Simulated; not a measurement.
The system is GdPtN, space group P-6m2.

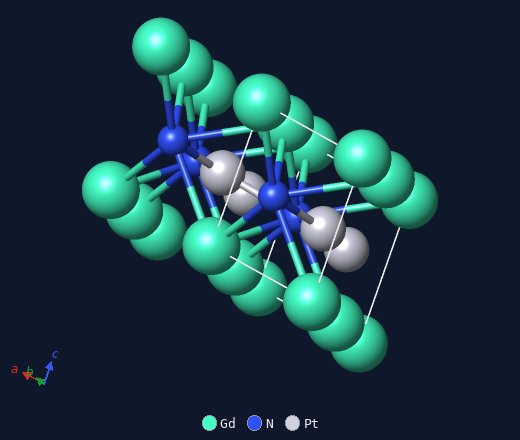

The structure (gadolinium teal, nitrogen blue, platinum light grey). Bonds to atoms that aren't drawn are left out. 2×1×1 cells are drawn. Some periodic images of atoms are drawn too.

Symmetry: P-6m2, No. 187, hexagonal system. Conventional cell: a = 3.867 Å, b = 3.867 Å, c = 3.602 Å, α = 90.00°, β = 90.00°, γ = 120.00°. Nearest to Gd lie 6 Pt at 2.87 Å and 6 N at 2.87 Å. N has 3 Pt at 2.23 Å and 6 Gd at 2.87 Å nearest. Pt has 3 N at 2.23 Å nearest. Relaxed from a cell built as: invented: GdPPt (P-6m2) with N for P. Farther neighbours and most contacts between anions are not listed.

```xyz
6
Lattice="3.8667 0.0000 0.0000 -3.8667 6.6973 0.0000 -1.9334 3.3487 3.6020" Properties=species:S:1:pos:R:3 pbc="T T T"
Gd    0.0000    0.0000    0.0000
Gd   -1.9334    3.3487    0.0000
N    -1.9334    7.8136    1.8010
N     0.0000    4.4649    1.8010
Pt    0.0000    2.2324    1.8010
Pt   -1.9334    5.5811    1.8010
```

Level of theory: PBEsol with U = 6 eV on Gd f; plane-wave spin-polarised DFT, collinear, default PAW files, self-consistent single point. Settings: cutoff 420 eV, 7×7×7 k-mesh, Fermi-Dirac occupations, smearing width 0.1 eV, initial order antiferro q=(0,1/2,1/2) +-, supercell matrix ([1, 0, 0], [0, 2, 0], [0, 1, 1]), start orbitals atoms, PAW set soft 2, starting moments 7 -7 0 0 0 0 μB. Functional: PBEsol with U = 6 eV on Gd f. The 4f shell is half filled, so it carries no orbital moment to first order.

In doubt: warnings of the run leave room for a lower electronic state, so energies may not be the lowest and differences between runs may mislead.

**Question.** Give the site moment at this level of theory.

By Hund's rule a half-filled 4f shell holds seven parallel spins, so Gd carries about 7 μB. Opposed moments of equal size cancel, so the cell has no net moment. Symmetry leaves 3 kinds of site among the 6 atoms, and equivalent atoms carry values of equal size. Of the site moment by atom, the largest in size is 7.03 μB, on Gd1.

Site moment by atom:

| atom | site moment (μB) |
| --- | --- |
| Gd1 | 7.03 |
| Gd2 | -7.03 |
| N3 | 0.00 |
| N4 | 0.00 |
| Pt5 | 0.00 |
| Pt6 | 0.00 |

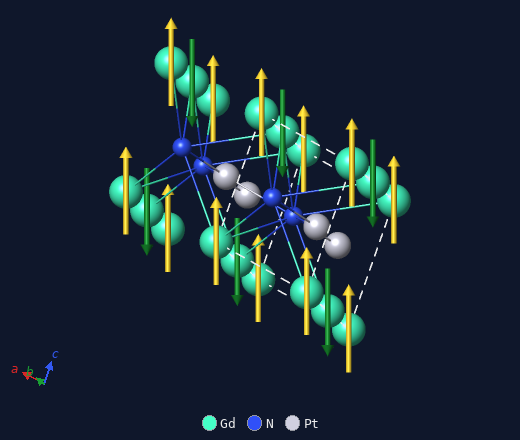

Site moment as arrows, the longest 7.03 μB. Up and down stand for the sign. Arrows give size and sign along the axis of quantisation, drawn up and down the page. The two directions have two colours.

Run time: 43 s on 2 threads of Arm Neoverse V1, shared host (SCF, PBEsol+U, spin-polarised, GdPtN, 6 atoms, k-mesh 7×7×7, cutoff 420 eV).

[Logs and program files are shortened in this print: banners, set-up blocks, solver, clock and traceback lines can be left out without a mark of their own.]

[Logs are printed without paths, hosts, clocks, repeated set-up lines and the standing remarks that a program may print on its own settings, such as how far it seeks lower states.]

[Hosts, paths, dates, database ids (printed as entryN), source tags and the programs' standing remarks are cut or masked in the printed files.]

[Where a cell is said to come from a database of computed structures, the database is the Materials Project.]
